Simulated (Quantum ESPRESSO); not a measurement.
# Density of states and valence spectrum of KF

Carobbiite (KF) in the cubic space group Fm3̄m, a = 5.344 Å. A PBE calculation by Quantum ESPRESSO (a plane-wave cutoff of 544 eV and 10 × 10 × 10 k-points). Each shell's density of states is weighted with its atomic cross section and its angular factor (linearly polarised light, analyser at 0°) and broadened (Gaussian of 0.1 eV, Lorentzian of 0.05 eV growing by 0.08 eV per eV of depth).

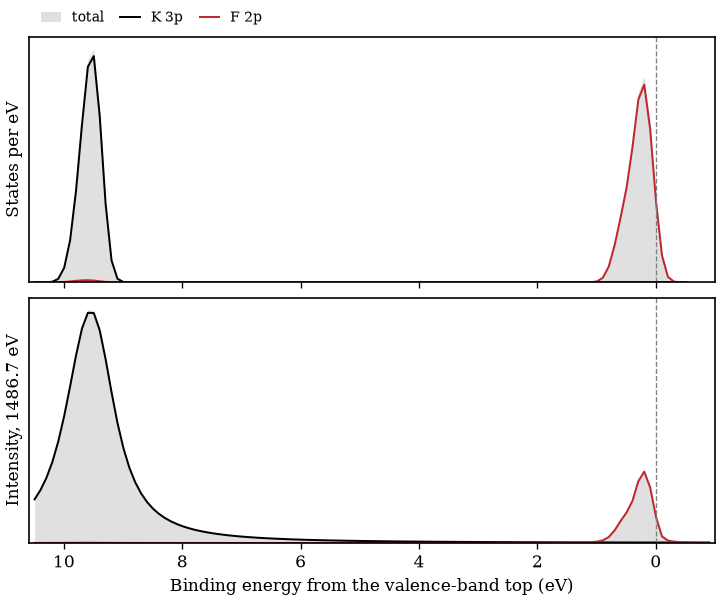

Of the filled states in the plot 48 % are F 2p, but they give 10 % of the intensity that these states yield at 1486.7 eV, since their cross section per electron is small. In the plot the spectrum peaks at 0.2 eV (F 2p, 98 %) and 9.6 eV (K 3p, 99 %). Deeper filled states (mostly F 2s, near 18.7 eV) aren't shown.

Measured spectra hold satellites and a background too, and their peaks are shifted by self-energy effects.

Measured cost of this study's runs, whether or not they are used above (PBE, KF, 2 atoms, k-mesh 10×10×10, cutoff 544.2 eV), all on 4 MPI ranks of Intel Xeon Platinum 8559C (Emerald Rapids), shared host:

| program | run | wall time |
| --- | --- | --- |
| Quantum ESPRESSO's pw.x | SCF | 4.3 s |
| Quantum ESPRESSO's projwfc.x | projections | 1.4 s |

Each time is that of one step. Some steps read the files of earlier runs, which need not all be listed here.

[This study's Quantum ESPRESSO runs used version 7.5.]
